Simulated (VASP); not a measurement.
# A VASP study of LaBi (r2SCAN + rVV10): structure first, properties next, part 2 of 2

How well does r2SCAN + rVV10 reproduce what experiment finds for LaBi? The cell is relaxed first, and properties follow on it. The start is a computed cell from the Materials Project.

VASP 6.6.1, plane waves and PAW; the level of theory is named at each step.

Still holding for the runs below: The k-mesh is coarse for a metal.

So far. Step 13 (Volume scan with r2SCAN + rVV10 (run 7)): The pressure falls from -1.92 to -2.74 GPa. The parabola predicted -2.73 GPa, +0.01 GPa off. The relaxed cell has a = 6.629 Å (conventional setting).

**15. Fit for r2SCAN + rVV10 (continued)**

The energy above the fitted minimum by volume:

```csv
volume (Å³/atom),energy above the fitted minimum (eV/atom)
34.22,0.0247
34.95,0.0106
35.68,0.00257
36.41,2.4e-5
37.13,0.00227
37.86,0.00883
38.59,0.0193
```

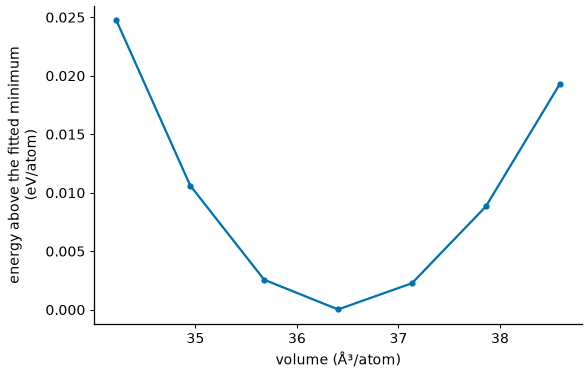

Energy above the fitted minimum, plotted against volume.

The fitted volume lies +0.03 % from the relaxed one.

**16. Bands along the symmetry lines (r2SCAN + rVV10 + SOC)**

This step: r2SCAN with rVV10, spin-orbit coupling; plane waves and PAW (La, Bi_d) (VASP 6.6.1).

Levels along the symmetry lines show where the bands peak and cross; KPOINTS_OPT computes them in the converged potential. Spin-orbit coupling needs spinors and the noncollinear program, where each band holds one electron.

File INCAR:

```
SYSTEM = LaBi
PREC = Accurate
ENCUT = 400
EDIFF = 1E-06
NELM = 100
ISMEAR = 1
SIGMA = 0.2
LREAL = .FALSE.
ALGO = Normal
METAGGA = R2SCAN
LUSE_VDW = .TRUE.
IVDW_NL = 2
BPARAM = 11.95
CPARAM = 0.0093
LASPH = .TRUE.
LNONCOLLINEAR = .TRUE.
MAGMOM = 0 0 0 0 0 0
NBANDS = 38
GGA_COMPAT = .FALSE.
LSORBIT = .TRUE.
LMAXMIX = 6
LORBIT = 11
LWAVE = .FALSE.
LCHARG = .FALSE.
KPAR = 2
```

File POSCAR:

```
LaBi
1.0
    0.0000000000      3.3142793947      3.3142793947
    3.3142793947      0.0000000000      3.3142793947
    3.3142793947      3.3142793947      0.0000000000
La Bi
1 1
Direct
    0.5000000000      0.5000000000      0.5000000000
    0.0000000000      0.0000000000      0.0000000000
```

File KPOINTS:

```
Automatic mesh
0
Gamma
5 5 5
0 0 0
```

File KPOINTS_OPT:

```
Line mode
16
Line-mode
Reciprocal
  0.00000000   0.00000000   0.00000000 GAMMA
  0.50000000   0.00000000   0.50000000 X

  0.50000000   0.00000000   0.50000000 X
  0.50000000   0.25000000   0.75000000 W

  0.50000000   0.25000000   0.75000000 W
  0.37500000   0.37500000   0.75000000 K

  0.37500000   0.37500000   0.75000000 K
  0.00000000   0.00000000   0.00000000 GAMMA

  0.00000000   0.00000000   0.00000000 GAMMA
  0.50000000   0.50000000   0.50000000 L

  0.50000000   0.50000000   0.50000000 L
  0.62500000   0.25000000   0.62500000 U

  0.62500000   0.25000000   0.62500000 U
  0.50000000   0.25000000   0.75000000 W

  0.50000000   0.25000000   0.75000000 W
  0.50000000   0.50000000   0.50000000 L

  0.50000000   0.50000000   0.50000000 L
  0.37500000   0.37500000   0.75000000 K

  0.62500000   0.25000000   0.62500000 U
  0.50000000   0.00000000   0.50000000 X
```

The projector-augmented-wave data sets are La and Bi_d (PBE family, release 64).

Launch:

```console
$ mpirun -np 2 vasp_ncl
```

Elapsed: 27 min, on 2 MPI ranks of AMD EPYC 7R43, shared host; peak memory 1.1 GiB.

Numbers from this step:

```
bands                   : 38
irreducible k-points    : 10
free energy (TOTEN)     : -91.2774 eV
energy at zero smearing : -91.2757 eV
Fermi energy            : 6.788 eV
pressure                : -0.2868 GPa
```

On-site spin-orbit energy by atom:

```csv
atom,on-site spin-orbit energy (eV)
La1,-0.57
Bi2,-1.52
```

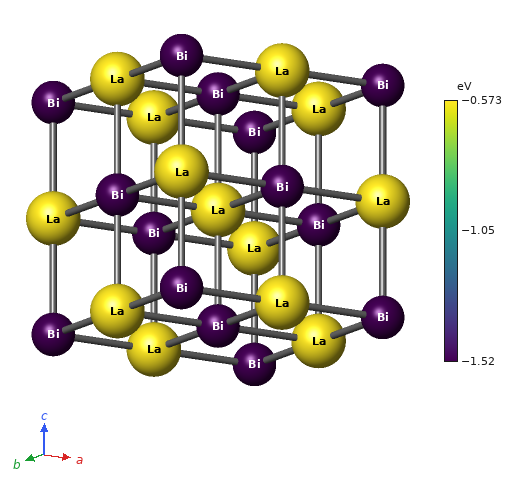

Atoms coloured by on-site spin-orbit energy. Some periodic images of atoms are drawn too.

Electronic bands along the path, in eV, zero at the Fermi level; # counts the bands kept:

```csv
point,#1,#2,#3,#4,#5,#6,#7,#8
Γ,-1.16,-1.16,0.50,0.50,0.50,0.50,1.24,1.24
X,-2.23,-2.23,-0.96,-0.96,-0.18,-0.18,-0.05,-0.05
W,-2.62,-2.62,-1.52,-1.52,-1.48,-1.48,1.66,1.66
K,-2.61,-2.61,-1.71,-1.71,-1.11,-1.11,1.05,1.05
Γ,-1.16,-1.16,0.50,0.50,0.50,0.50,1.24,1.24
L,-3.71,-3.71,-2.18,-2.18,-1.56,-1.56,1.82,1.82
U,-2.61,-2.61,-1.71,-1.71,-1.11,-1.11,1.05,1.05
W,-2.62,-2.62,-1.52,-1.52,-1.48,-1.48,1.66,1.66
L,-3.71,-3.71,-2.18,-2.18,-1.56,-1.56,1.82,1.82
K,-2.61,-2.61,-1.71,-1.71,-1.11,-1.11,1.05,1.05
jump to U,-2.61,-2.61,-1.71,-1.71,-1.11,-1.11,1.05,1.05
X,-2.23,-2.23,-0.96,-0.96,-0.18,-0.18,-0.05,-0.05
```

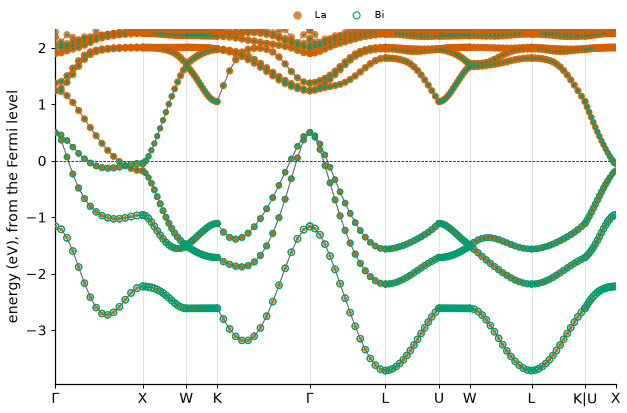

Electronic bands along the path; dots are coloured as in the legend, and their area grows with the weight.

There is no gap at this level.

**17. Summary of results**

```json
{
 "relaxed volume": "36.41 Å³/atom",
 "relaxed conventional cell a, b, c": "6.629, 6.629, 6.629 Å",
 "space group after relaxing, within 0.02 Å": "Fm-3m (No. 225)",
 "band gap": "none, a metal",
 "DOS at the Fermi level": "0.0446 states/eV/cell",
 "bulk modulus from the fit": "53.2 GPa",
 "volume from the fit": "36.4 Å³/atom",
 "band gap (r2SCAN + rVV10 + SOC)": "none, a metal"
}
```

With r2SCAN + rVV10, LaBi relaxes to 36.41 Å³/atom in space group Fm-3m (held by the symmetry of the run), comes out as a metal and has a bulk modulus of 53.2 GPa. Bands along the symmetry lines (r2SCAN + rVV10): Of the bands kept, 4 cross the Fermi level on this path. Bands along the symmetry lines (r2SCAN + rVV10 + SOC): Of the bands kept, 6 cross the Fermi level on this path (spinor bands, one electron each). The k-sampling is coarse for a metal, so the Fermi level, pressures and the shape of the cell carry errors. No search among competing phases was made, and a listed structure need not be the one stable at ambient conditions. All values are for a static lattice at zero temperature.

Comparison with the measured values:

```
          quantity  measured  Birch-Murnaghan fit, r2SCAN with rVV10
bulk modulus (GPa)        52                             53 (+2.3 %)
```

Measured values from arxiv:1607.03560 (2016).

**Verdict.** The bulk modulus is off by +2.3 %: good agreement. The grades are ours: good and fair within 5 and 12 % for the bulk modulus. Zero-point motion and thermal expansion are not in the computed bulk modulus.

[Lines on the potential files, build, host, timing and source positions are cut from VASP's logs without a mark.]

[Logs are printed without paths, hosts, clocks, repeated set-up lines and the standing remarks that a program may print on its own settings, such as how far it seeks lower states.]

[Hosts, paths, dates, database ids (printed as entryN), source tags and the programs' standing remarks are cut or masked in the printed files.]

[A measured line is paired with the nearest computed mode of its activity, which favours agreement.]

[In band tables of VASP the shares of atoms and orbitals are scaled to a sum of 1 inside the atoms' spheres.]
